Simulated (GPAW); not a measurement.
# BaF2 (Fm-3m): refractive index against wavelength

The refractive index of BaF2 (Fm-3m) below the direct gap (6.86 eV on the mesh) is read from one computed spectrum, n = √(Re ε).

Cell: a, b, c = 4.384, 4.384, 4.384 Å (primitive vectors), 3 atoms.

Method: GPAW 26.7.0, PBE, RPA, k-mesh 9×9×9, local fields up to 60 eV, Lorentzian half width 0.1 eV.

Launch of the response step: `OMP_NUM_THREADS=1 python df.py`. The run took 79 s, its band step included, on 1 thread of Arm Neoverse V1, on a shared host.

```
wavelength (nm)  photon energy E (eV)       n
            633                 1.959  1.5090
            532                 2.331  1.5138
            450                 2.755  1.5205
            405                 3.061  1.5263
            365                 3.397  1.5337
            308                 4.025       ?
            266                 4.661  1.5734
```

In the single-oscillator model n² − 1 = E₀E_d/(E₀² − E²), so 1/(n² − 1) = E₀/E_d − E²/(E₀E_d) is linear in E².

Working, on the rows shown:

| x = E² (eV²) | y = 1/(n² − 1) |
| --- | --- |
| 3.83641 | 0.783036 |
| 5.43137 | 0.774239 |
| 7.59115 | 0.762241 |
| 9.37179 | 0.752111 |
| 11.5384 | 0.739516 |
| 21.7255 | 0.677696 |

Means: x̄ = 9.9158, ȳ = 0.74814. Σ(x − x̄)(y − ȳ) = -1.21, Σ(x − x̄)² = 204.9. Slope = -1.21 / 204.9 = -0.005906; intercept = ȳ − slope · x̄ = 0.80671. Turned back into n, the line misses the rows shown by at most 0.00057.

Fill in the last column of the withheld row.

At x = 16.204 the line gives y = 0.711, that is 1.5513. The run gave 1.5507, so the interpolation is off by 0.00058, 0.9 % of the range in the table.

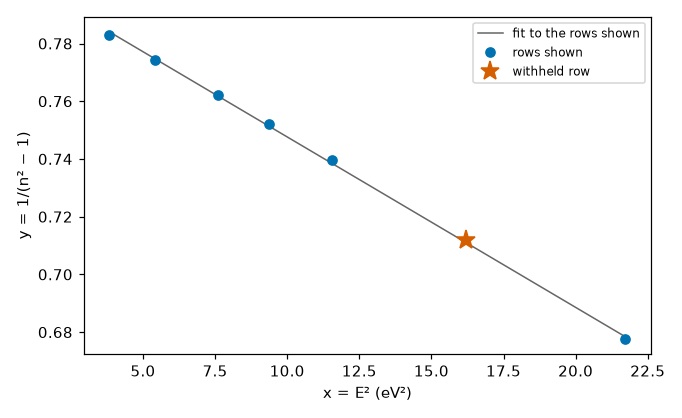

Refitted with all rows, the slope is -0.005886 and the intercept 0.80661. These give E₀ = √(intercept/−slope) = 11.71 eV and E_d = E₀/intercept = 14.5 eV; E₀ is 1.7 times the direct gap. The electronic limit at long wavelengths, without lattice vibrations, is n = √(1 + 1/intercept) = 1.497. Excitons are left out; PBE gaps are as a rule too small. The values come from a sum over the points of one k-mesh and carry its error, which grows as the direct gap shrinks. This version of GPAW has incomplete matrix elements in the optical limit, which can lower ε − 1 by up to a tenth where first-row anions or d states rule. Spin-orbit coupling is left out.

[Logs are printed without paths, hosts, clocks, repeated set-up lines and the standing remarks that a program may print on its own settings, such as how far it seeks lower states.]
